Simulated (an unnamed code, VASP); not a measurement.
# Se: VASP beside the unnamed code

One calculation is typed for both programs; each brings its own data sets and cutoff. How far apart do they land? The cell comes out of the VASP series on this material, whose earlier steps may have relaxed, scaled or displaced it; both programs get it as it stands.

Main program and level: unnamed code; plane waves, with VASP 6.6.1 beside it; zone-centre phonons at PBE.

## 1. The starting structure

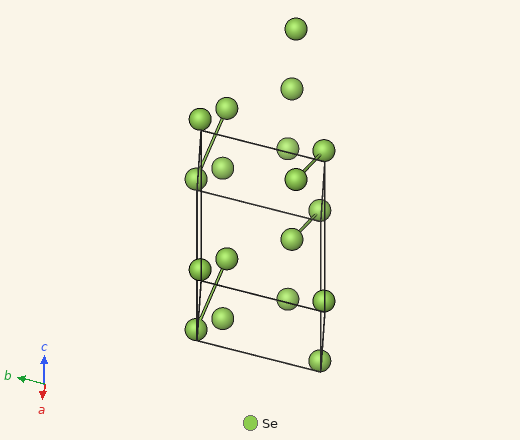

Start, viewed from a free direction; selenium green. 2×1×2 cells are drawn. Bonds to atoms that aren't drawn are left out. Some periodic images of atoms are drawn too.

Coordinates:

```xyz
3
Lattice="4.3552 0.0000 0.0000 -2.1776 3.7717 0.0000 0.0000 0.0000 4.9494" Properties=species:S:1:pos:R:3 pbc="T T T"
Se    1.0146    0.0000    0.8249
Se   -0.5073    0.8787    4.1245
Se    1.6703    2.8930    2.4747
```

## 2. VASP: zone-centre phonons, PBE

Second derivatives magnify differences that forces hide, and they need a tight electronic threshold.

Lines of VASP's logs that name or quote its potential files are left out.

INCAR

```
SYSTEM = Se
PREC = Accurate
ENCUT = 400
EDIFF = 1E-08
NELM = 100
ISMEAR = 0
SIGMA = 0.02
LREAL = .FALSE.
ALGO = Normal
GGA = PE
NBANDS = 15
LORBIT = 11
LWAVE = .FALSE.
LCHARG = .FALSE.
KPAR = 4
IBRION = 8
LEPSILON = .TRUE.
```

POSCAR

```
Se
1.0
    4.3551700620      0.0000000000      0.0000000000
   -2.1775850310      3.7716879110      0.0000000000
    0.0000000000      0.0000000000      4.9494500000
Se
3
Direct
    0.2329604053      0.0000000000      0.1666666670
    0.0000000000      0.2329604053      0.8333333330
    0.7670395947      0.7670395947      0.5000000000
```

KPOINTS

```
Automatic mesh
0
Gamma
10 10 8
0 0 0
```

The projector-augmented-wave data sets are Se (PBE family, release 64).

On the command line:

```
$ mpirun -np 4 vasp_std
```

Numbers of over 12 decimals in the logs are rounded to 6 here.

The program printed:

```text
[banner, memory and clock lines left out]
running    4 mpi-ranks, on    1 nodes
 distrk:  each k-point on    1 cores,    4 groups
 distr:  one band on    1 cores,    1 groups

 POSCAR found type information on POSCAR Se
 POSCAR found :  1 types and       3 ions
 LDA part: xc-table for (Slater+PW92), standard interpolation
 POSCAR, INCAR and KPOINTS ok, starting setup
 FFT: planning ... GRIDC
 FFT: planning ... GRID_SOFT
 FFT: planning ... GRID
 WAVECAR not read
 entering main loop
       N       E                     dE             d eps       ncg     rms          rms(c)
DAV:   1     0.731850170660E+02    0.73185E+02   -0.62887E+03  2820   0.810E+02
DAV:   2    -0.592584621642E+01   -0.79111E+02   -0.75448E+02  3704   0.148E+02
DAV:   3    -0.105265923546E+02   -0.46007E+01   -0.45833E+01  3317   0.411E+01
DAV:   4    -0.105585736231E+02   -0.31981E-01   -0.31972E-01  3821   0.413E+00
DAV:   5    -0.105588080095E+02   -0.23439E-03   -0.23438E-03  3443   0.343E-01    0.670E+00
DAV:   6    -0.104917423504E+02    0.67066E-01   -0.38360E-02  3618   0.128E+00    0.412E+00
DAV:   7    -0.104695818902E+02    0.22160E-01   -0.75361E-02  3422   0.177E+00    0.200E-01
DAV:   8    -0.104689951207E+02    0.58677E-03   -0.89199E-03  3156   0.597E-01    0.106E-01
DAV:   9    -0.104691194195E+02   -0.12430E-03   -0.29721E-04  3940   0.116E-01    0.308E-02
DAV:  10    -0.104691537424E+02   -0.34323E-04   -0.50228E-05  3443   0.489E-02    0.752E-03
DAV:  11    -0.104691567921E+02   -0.30497E-05   -0.77497E-06  3870   0.171E-02    0.353E-03
DAV:  12    -0.104691566337E+02    0.15849E-06   -0.16393E-06  3625   0.832E-03    0.196E-03
DAV:  13    -0.104691566356E+02   -0.19738E-08   -0.25447E-07  3912   0.295E-03    0.444E-04
DAV:  14    -0.104691566454E+02   -0.97284E-08   -0.18742E-08  3347   0.873E-04
   1 F= -.10469157E+02 E0= -.10469157E+02  d E =-.121589E-32
 Linear response reoptimize wavefunctions to high precision
DAV:   1    -0.104691566596E+02   -0.14201E-07   -0.96439E-10  3083   0.192E-04
DAV:   2    -0.104691566595E+02    0.52296E-11   -0.89403E-11  2173   0.642E-05
 Linear response G [H, r] |phi>, progress :
  Direction:   1
       N       E                     dE             d eps       ncg     rms
RMM:   1    -0.838557582360E+02   -0.83856E+02    0.14102E+02  7204   0.747E+01
RMM:   2    -0.770296009485E+02    0.68262E+01   -0.11618E+01  4765   0.205E+01
RMM:   3    -0.771593592060E+02   -0.12976E+00   -0.20142E-01  4898   0.227E+00
RMM:   4    -0.771605813368E+02   -0.12221E-02   -0.55015E-03  5053   0.370E-01
RMM:   5    -0.771606209002E+02   -0.39563E-04   -0.20559E-04  5052   0.554E-02
RMM:   6    -0.771606162017E+02    0.46985E-05   -0.34824E-06  5131   0.105E-02
RMM:   7    -0.771606169539E+02   -0.75217E-06   -0.43887E-06  5077   0.202E-03
RMM:   8    -0.771606167401E+02    0.21380E-06   -0.36038E-07  4648   0.656E-04
RMM:   9    -0.771606167460E+02   -0.59403E-08    0.52888E-06  3761   0.402E-04
RMM:  10    -0.771606167339E+02    0.12090E-07    0.45609E-05  3086   0.366E-04
RMM:  11    -0.771606166580E+02    0.75980E-07    0.24684E-05  2826   0.365E-04
RMM:  12    -0.771606166444E+02    0.13612E-07   -0.53208E-06  2423   0.364E-04
RMM:  13    -0.771606166809E+02   -0.36556E-07    0.56799E-06  2156   0.364E-04
 Linear response G [H, r] |phi>, progress :
  Direction:   2
       N       E                     dE             d eps       ncg     rms
RMM:   1    -0.777760924984E+02   -0.77776E+02    0.17112E+02  7134   0.739E+01
RMM:   2    -0.723172342857E+02    0.54589E+01   -0.10558E+01  4800   0.197E+01
RMM:   3    -0.724458232121E+02   -0.12859E+00   -0.17721E-01  4949   0.216E+00
RMM:   4    -0.724472236939E+02   -0.14005E-02   -0.51233E-03  5058   0.358E-01
RMM:   5    -0.724472553690E+02   -0.31675E-04   -0.17916E-04  5073   0.545E-02
RMM:   6    -0.724472530952E+02    0.22738E-05   -0.11036E-05  5118   0.105E-02
RMM:   7    -0.724472526210E+02    0.47420E-06   -0.21398E-07  5053   0.207E-03
RMM:   8    -0.724472524236E+02    0.19733E-06    0.22835E-06  4658   0.702E-04
RMM:   9    -0.724472525461E+02   -0.12247E-06    0.36389E-06  3681   0.437E-04
RMM:  10    -0.724472525306E+02    0.15501E-07    0.12961E-05  3115   0.403E-04
RMM:  11    -0.724472524696E+02    0.60984E-07    0.14188E-05  2813   0.401E-04
RMM:  12    -0.724472525454E+02   -0.75806E-07    0.31490E-06  2426   0.403E-04
 Linear response G [H, r] |phi>, progress :
  Direction:   3
       N       E                     dE             d eps       ncg     rms
RMM:   1    -0.955706806844E+02   -0.95571E+02   -0.47585E+01  7278   0.715E+01
RMM:   2    -0.744248756768E+02    0.21146E+02   -0.14617E+01  4783   0.213E+01
RMM:   3    -0.743975031430E+02    0.27373E-01   -0.27072E-01  4830   0.242E+00
RMM:   4    -0.743960626383E+02    0.14405E-02   -0.80593E-03  5023   0.398E-01
RMM:   5    -0.743959001813E+02    0.16246E-03   -0.31870E-04  5053   0.593E-02
RMM:   6    -0.743959006571E+02   -0.47580E-06   -0.16176E-04  5097   0.113E-02
[...]
Linear response to external field (no local field effect), progress :
  Direction:   3
       N       E                     dE             d eps       ncg     rms          rms(c)
RMM:   1    -0.328315710839E+01   -0.32832E+01   -0.21568E+01  6208   0.595E+00
RMM:   2    -0.351057282142E+01   -0.22742E+00   -0.79921E-02  4830   0.128E+00
[...]
RMM:   6    -0.231050578838E+01   -0.21268E-01   -0.73435E-04 20995   0.177E-01    0.359E-02
RMM:   7    -0.231204280423E+01   -0.15370E-02   -0.47903E-05 21794   0.398E-02    0.141E-02
RMM:   8    -0.231345273675E+01   -0.14099E-02   -0.20869E-05 20210   0.229E-02    0.199E-03
RMM:   9    -0.231360228858E+01   -0.14955E-03   -0.39428E-06 22525   0.388E-03    0.105E-03
RMM:  10    -0.231365954539E+01   -0.57257E-04   -0.54357E-07 21452   0.179E-03    0.265E-04
RMM:  11    -0.231365876618E+01    0.77922E-06    0.45308E-06 22265   0.508E-04    0.780E-05
RMM:  12    -0.231366249904E+01   -0.37329E-05    0.78712E-07 19750   0.160E-04    0.265E-05
RMM:  13    -0.231366232022E+01    0.17882E-06    0.14471E-06 14957   0.818E-05    0.614E-06
 change of polarisation eV/A/(eV/A) component  2 :    -0.000     4.337     0.000
 dielectric tensor                  component  2 :    -0.000    10.653     0.001
 Linear response to external field, progress :
  Direction:   3
       N       E                     dE             d eps       ncg     rms          rms(c)
RMM:   1    -0.328314160147E+01   -0.32831E+01   -0.21568E+01  9109   0.595E+00
RMM:   2    -0.351057242763E+01   -0.22743E+00   -0.79903E-02  7100   0.128E+00    0.309E+00
RMM:   3    -0.335159796957E+01    0.15897E+00   -0.13846E-01  7149   0.191E+00    0.154E+00
RMM:   4    -0.343776827041E+01   -0.86170E-01   -0.99097E-02  7132   0.169E+00    0.265E-01
RMM:   5    -0.347626206239E+01   -0.38494E-01   -0.34133E-03  7175   0.381E-01    0.512E-02
RMM:   6    -0.347798317817E+01   -0.17211E-02   -0.44325E-05  7171   0.447E-02    0.344E-02
RMM:   7    -0.348129717202E+01   -0.33140E-02   -0.50841E-05  7124   0.499E-02    0.350E-03
RMM:   8    -0.348143219003E+01   -0.13502E-03    0.39299E-07  7595   0.510E-03    0.199E-03
RMM:   9    -0.348152149817E+01   -0.89308E-04    0.45972E-06  7118   0.375E-03    0.302E-04
RMM:  10    -0.348151393231E+01    0.75659E-05    0.17472E-06  7677   0.591E-04    0.138E-04
RMM:  11    -0.348151517999E+01   -0.12477E-05   -0.85365E-07  6643   0.304E-04    0.253E-05
RMM:  12    -0.348151421532E+01    0.96467E-06    0.63716E-08  5430   0.766E-05    0.146E-05
RMM:  13    -0.348151330245E+01    0.91287E-06   -0.37524E-09  3242   0.546E-05    0.336E-06
 change of polarisation eV/A/(eV/A) component  3 :     0.022    -0.449     6.516
 dielectric tensor                  component  3 :     0.049    -0.999    15.503
 Linear response DOF=           3
 Linear response progress:
  Degree of freedom:   1/  3
       N       E                     dE             d eps       ncg     rms          rms(c)
RMM:   1    -0.830177054087E-01   -0.83018E-01    0.40528E-02 15373   0.153E+00
RMM:   2    -0.800899561512E-01    0.29277E-02   -0.27132E-03 10734   0.312E-01    0.115E-01
RMM:   3    -0.799893407069E-01    0.10062E-03   -0.57570E-05 11790   0.465E-02    0.680E-02
RMM:   4    -0.799351081755E-01    0.54233E-04   -0.45075E-05 11863   0.421E-02    0.121E-02
RMM:   5    -0.799282985898E-01    0.68096E-05   -0.33871E-07 12147   0.557E-03    0.363E-03
RMM:   6    -0.799229088823E-01    0.53897E-05   -0.47186E-07 12054   0.287E-03    0.461E-04
RMM:   7    -0.799227118035E-01    0.19708E-06   -0.44933E-08 12326   0.607E-04    0.150E-04
RMM:   8    -0.799226593622E-01    0.52441E-07   -0.95623E-09 12208   0.208E-04    0.399E-05
RMM:   9    -0.799227135681E-01   -0.54206E-07   -0.42431E-09 12287   0.702E-05    0.189E-05
RMM:  10    -0.799227406427E-01   -0.27075E-07   -0.31939E-09 11897   0.361E-05    0.471E-06
RMM:  11    -0.799227420820E-01   -0.14393E-08   -0.27959E-09 12362   0.186E-05    0.122E-06
 first order change of Fermi-energy   0.50034E+00
 force on displaced ion       1 direction 1 :  -6.803   0.000   0.000
 Born effective charge ion    1 direction 1 :   1.073   0.000   0.000
 Linear response progress:
  Degree of freedom:   2/  3
       N       E                     dE             d eps       ncg     rms          rms(c)
RMM:   1    -0.855477435566E-01   -0.85548E-01    0.35988E-02 27411   0.151E+00
RMM:   2    -0.830998108028E-01    0.24479E-02   -0.27517E-03 19227   0.304E-01    0.880E-02
RMM:   3    -0.829319124588E-01    0.16790E-03   -0.10139E-04 21065   0.531E-02    0.498E-02
RMM:   4    -0.828984198976E-01    0.33493E-04   -0.62998E-05 21404   0.441E-02    0.872E-03
RMM:   5    -0.829287422289E-01   -0.30322E-04   -0.26047E-07 21574   0.718E-03    0.325E-03
RMM:   6    -0.829493492750E-01   -0.20607E-04   -0.62142E-07 21390   0.377E-03    0.785E-04
RMM:   7    -0.829498216776E-01   -0.47240E-06   -0.25975E-08 22035   0.876E-04    0.327E-04
RMM:   8    -0.829495173225E-01    0.30436E-06    0.14327E-07 21096   0.535E-04    0.838E-05
RMM:   9    -0.829494139714E-01    0.10335E-06    0.88287E-08 20680   0.165E-04    0.171E-05
RMM:  10    -0.829494056390E-01    0.83325E-08    0.50217E-08 22183   0.565E-05    0.877E-06
 first order change of Fermi-energy  -0.10216E-01
 force on displaced ion       1 direction 2 :   0.004  -3.363   1.529
 Born effective charge ion    1 direction 2 :  -0.000  -1.069  -0.975
 Linear response progress:
  Degree of freedom:   3/  3
       N       E                     dE             d eps       ncg     rms          rms(c)
RMM:   1    -0.914651928261E-01   -0.91465E-01    0.39895E-02 28622   0.158E+00
RMM:   2    -0.864391486126E-01    0.50260E-02   -0.38475E-03 19154   0.368E-01    0.137E-01
RMM:   3    -0.863239812343E-01    0.11517E-03   -0.23215E-04 21113   0.698E-02    0.749E-02
RMM:   4    -0.863172897791E-01    0.66915E-05   -0.23701E-05 21327   0.273E-02    0.338E-02
RMM:   5    -0.863294580487E-01   -0.12168E-04   -0.10327E-05 21165   0.184E-02    0.460E-03
RMM:   6    -0.863150945947E-01    0.14363E-04   -0.30239E-07 21463   0.493E-03    0.102E-03
RMM:   7    -0.863164836981E-01   -0.13891E-05    0.19519E-07 22129   0.115E-03    0.356E-04
RMM:   8    -0.863182251670E-01   -0.17415E-05    0.13045E-08 21041   0.635E-04    0.112E-04
RMM:   9    -0.863182707045E-01   -0.45538E-07    0.55105E-08 21068   0.202E-04    0.256E-05
RMM:  10    -0.863183057641E-01   -0.35060E-07   -0.15429E-08 22209   0.622E-05    0.982E-06
RMM:  11    -0.863183547191E-01   -0.48955E-07    0.34597E-09 21970   0.288E-05    0.230E-06
RMM:  12    -0.863183494669E-01    0.52522E-08    0.49052E-10 21538   0.128E-05    0.130E-06
 first order change of Fermi-energy  -0.21673E-01
 force on displaced ion       1 direction 3 :  -0.003   1.529  -8.153
 Born effective charge ion    1 direction 3 :   0.000  -0.551  -0.000
 Born effective charges drift removed
 Linear response finished
```

Hardware: 4 MPI ranks of Intel Xeon 6975P-C (Granite Rapids), shared host.

(Part 1 of 2 ends here.)

[Lines on the potential files, build, host, timing and source positions are cut from VASP's logs without a mark.]

[Logs are printed without paths, hosts, clocks, repeated set-up lines and the standing remarks that a program may print on its own settings, such as how far it seeks lower states.]

[Hosts, paths, dates, database ids (printed as entryN), source tags and the programs' standing remarks are cut or masked in the printed files.]
